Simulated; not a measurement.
CaMg$_{14}$Mn

Space group P-6m2; spin-polarised. Net moment 3.8 μB in the 16-atom cell of the calculation; other magnetic orders weren't tried. The cell comes from a database of computed structures, not from a measurement.

The calculation's input:

```
crystal:
  lattice:
    - [6.4230678126, 0.0, 0.0]
    - [-3.2115339063, 5.5625398959, 0.0]
    - [0.0, 0.0, 10.34122344]
  atoms:
    - { symbol: Ca, position: [0.0, 0.0, 0.0] }
    - { symbol: Mg, position: [0.00806244, 0.50403122, 0.0] }
    - { symbol: Mg, position: [0.99924144, 0.49962072, 0.5] }
    - { symbol: Mg, position: [0.49596878, 0.99193756, 0.0] }
    - { symbol: Mg, position: [0.50037928, 0.00075856, 0.5] }
    - { symbol: Mg, position: [0.49596878, 0.50403122, 0.0] }
    - { symbol: Mg, position: [0.50037928, 0.49962072, 0.5] }
    - { symbol: Mg, position: [0.16597454, 0.83402546, 0.26130892] }
    - { symbol: Mg, position: [0.16597454, 0.83402546, 0.73869108] }
    - { symbol: Mg, position: [0.16597454, 0.33194908, 0.26130892] }
    - { symbol: Mg, position: [0.16597454, 0.33194908, 0.73869108] }
    - { symbol: Mg, position: [0.66805092, 0.83402546, 0.26130892] }
    - { symbol: Mg, position: [0.66805092, 0.83402546, 0.73869108] }
    - { symbol: Mg, position: [0.66666667, 0.33333333, 0.24579162] }
    - { symbol: Mg, position: [0.66666667, 0.33333333, 0.75420838] }
    - { symbol: Mn, position: [0.0, 0.0, 0.5], spin: 4.0 }
magnetization:
  spin_polarized: true
basis:
  ecutwfc: 420
  fft_grid_basis: typed
kpoints:
  mp_grid: { grid: [6, 6, 4] }
hamiltonian:
  xc: pbesol
  pseudopotentials: { kind: paw }
scf:
  occupations: { method: gaussian, width: 0.05 }
output:
  forces: true
  stress: true
  eigenvalues: true
  bader: true
  write_density: true
  volumetric_format: npy
  populations: true
  elf: true
```

Launched as:

```sh
dft run input.yaml --threads 4 --pin off --max-ram 8192MiB --backend cpu --events-out ev --progress --plain --runs-dir out
```

The picture shows the conventional cell (a = 6.42 Å, b = 6.42 Å, c = 10.34 Å, α = 90.00°, β = 90.00°, γ = 120.00°).

Theory: DFT PBEsol, scalar-relativistic, plane waves, PAW.

### How does the converged density differ from a superposition of free atoms?

Mg–Mn (3.08 Å): Δρ is +0.006 e/Å³ at the midpoint.
Mg–Mg (3.09 Å): Δρ is +0.006 e/Å³ at the midpoint.
Ca–Mg (3.21 Å): Δρ is about zero at the midpoint.
Over the whole cell, outside the masked cores, the largest gain, 0.03 e/Å³, lies 1.9 Å from a magnesium nucleus and 2.2 Å from a manganese one, and the largest loss lies at the edge of the masked core of Mg.
The rearranged charge, half the integral of |Δρ|, is about 0.12 e an atom.

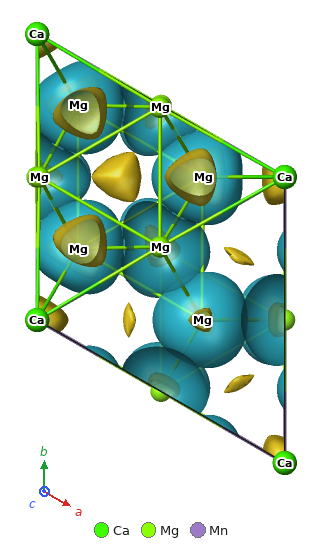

Computed deformation density: yellow surfaces at +0.015 and cyan ones at −0.015 e/Å³, in the conventional cell seen along the c axis (the regions close to the nuclei are left out).

Cores are masked to 1.0 Å (Ca), 0.9 Å (Mg) and 0.9 Å (Mn).

In a PAW calculation such maps are meaningful between the atoms, not at the nuclei.

Run time: the run behind this (16 atoms in its input) needed 2.6 min of wall time on 4 threads of Arm Neoverse N1, with a peak memory of 1.7 GiB. The host was shared, so the time is rough. The program was a development build.
